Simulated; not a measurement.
Consider Zr3N4 (I-43d).

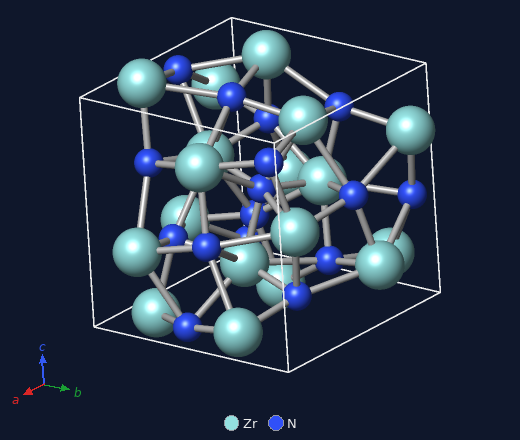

The structure (zirconium light teal, nitrogen blue). Some periodic images of atoms are drawn too.

```xyz
14
Lattice="-3.3700 3.3700 3.3700 3.3700 -3.3700 3.3700 3.3700 3.3700 -3.3700" Properties=species:S:1:pos:R:3 pbc="T T T"
Zr    2.5275    0.0000    1.6850
Zr    1.6850    2.5275    0.0000
Zr    0.8425    0.0000    5.0550
Zr    5.0550    0.8425    0.0000
Zr    0.0000    1.6850    2.5275
Zr    0.0000    5.0550    0.8425
N     0.4246    0.4246    0.4246
N    -1.2604    1.2604    4.6304
N    -0.4246    2.9454    0.4246
N     4.6304   -1.2604    1.2604
N     0.4246   -0.4246    2.9454
N     2.1096    2.1096    2.1096
N     2.9454    0.4246   -0.4246
N     1.2604    4.6304   -1.2604
```

The cell and positions come from the Crystallography Open Database and are kept as given unless a step says otherwise.

Gaps computed with an electronic-structure code without a self-energy: PBEsol 0.62 eV, PBE 0.69 eV, PBE+SOC 0.66 eV, HSE06 1.57 eV, PBE0 2.27 eV and DDH-PBE0 1.18 eV.

Estimate the G0W0@PBE gap with 4×4×4 mesh, 839 empty bands, screening to 180 eV, PAW set soft_1 files.

About 1.25 eV: on its mesh the run moves the gap from 0.69 eV by +0.56 eV. Among the scalar-relativistic levels given, DDH-PBE0 is nearest (−0.07 eV). Bands and cutoff are finite, so the gap is not at the basis limit. The miss can reach some tenths of an eV and take either sign; the mesh is an error of its own. The 4×4×4 mesh is coarse for this cell (its supercell is 23 Å along the shortest edge). The RPA ε∞ on it, from the PBE start, is 11.87; such meshes misread the long-range screening, most where the gap is narrow. The many-body steps are scalar-relativistic: spin-orbit coupling is not in them.

Wall times in the study that this comes from, which may hold more runs than are used here (Zr3N4, 14 atoms, cutoff 420 eV), all on 1 × NVIDIA H100 80GB HBM3 (shared by up to 6 runs) with 2 threads of AMD EPYC 7R13 (Zen 3), shared host:

| run | level | k-mesh | empty bands | screening cutoff | frequencies | wall time |
| --- | --- | --- | --- | --- | --- | --- |
| SCF and bands | PBE | 6×6×6 | – | – | – | 9.9 s |
| G0W0 | PBE | 4×4×4 | 839 | 180 eV | contour deformation | 68 s |
| SCF and bands | HSE06 | 4×4×4 | – | – | – | 35 s |
| SCF and bands | PBE, spin-orbit | 6×6×6 | – | – | – | 6.4 s |
| SCF and bands | PBE0 | 4×4×4 | – | – | – | 33 s |
| SCF and bands | PBEsol | 6×6×6 | – | – | – | 3.9 s |
| SCF and bands | dielectric-dependent PBE0 | 4×4×4 | – | – | – | 55 s |

[Paths, hosts, dates, memory and timing lines, banners, echoed tables and standing remarks are left out of the program output.]

[Logs are printed without paths, hosts, clocks, repeated set-up lines and the standing remarks that a program may print on its own settings, such as how far it seeks lower states.]

[Runs of the session that timed out or met a known fault of the program may be left out.]

[Cells called generated may have been cut or substituted from an entry of the Crystallography Open Database or the Materials Project.]

[Hosts, paths, dates, database ids (printed as entryN), source tags and the programs' standing remarks are cut or masked in the printed files.]
